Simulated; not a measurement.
# Spin-resolved density of states of FeI₂

FeI₂ (space group P3̄m1, No. 164), a = 4.040 Å and c = 6.750 Å. Calculated with the LDA functional (a plane-wave cutoff of 420 eV and 12 × 12 × 4 k-points); the density of states was taken on 12 × 12 × 6 k-points. Moments: I 0.2 μB and Fe 3.4 μB, all in one direction; whether another order lies lower isn't shown here. The curves are smoothed (Gaussian, σ = 0.1 eV).

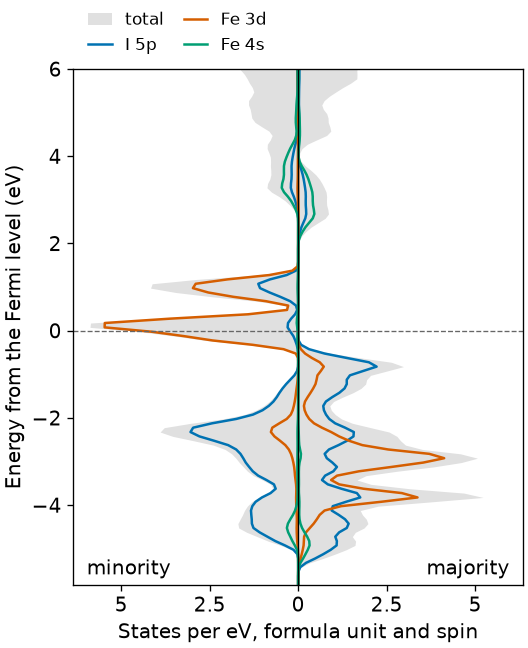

The net spin moment, the surplus of filled majority states, is 4.00 μB per formula unit. Only minority states cross the Fermi level; the other spin has a gap of about 2.6 eV there, so the calculation gives a half-metal. Averaged over filled and empty states, the Fe 3d states of the two spins are centred at −3.0 and 0.0 eV, an exchange splitting of 3.0 eV. A measurement may find a gap here, which a calculation loses easily through its functional, its magnetic order or a cell that keeps atoms alike.

The run has no spin–orbit coupling, which matters for I.

The run (SCF and DOS, LDA, spin-polarised, FeI2, 3 atoms, k-mesh 12×12×4, cutoff 420 eV, dense mesh 12×12×6) took 14 s on 4 threads of Arm Neoverse V2, shared host.
